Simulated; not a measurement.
# MnO: which moments are parallel?

MnO (space group Pmmn, No. 59). Collinear spins, PBEsol+U. Red arrows stand for moments up, blue ones for moments down; the arrows' direction in space is only a way to draw them. Other atoms are drawn small. Thin lines mark a cell that repeats in the calculation.

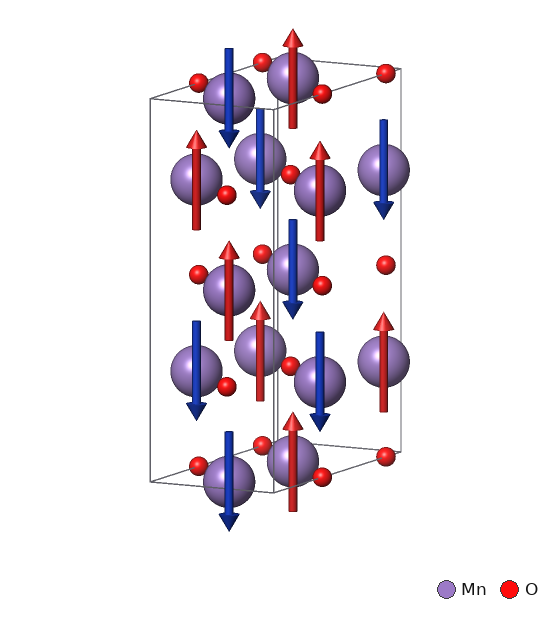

The Mn atoms carry 4.19 μB each, as the program attributes them to the atoms. Counted once each, as many moments point up as down, so the order is antiferromagnetic; the picture shows some atoms more than once. Seen from any one Mn atom, of the 4 Mn at 3.05 Å, 2 are parallel and 2 antiparallel; both Mn at 3.10 Å are antiparallel; both Mn at 3.15 Å are parallel. Whether this order is the lowest in energy takes runs of other orders to tell.

Run time: 9.5 s on 8 threads of Arm Neoverse V2, shared host (SCF, PBEsol+U, spin-polarised, MnO, 16 atoms, k-mesh 8×3×4, cutoff 420 eV).
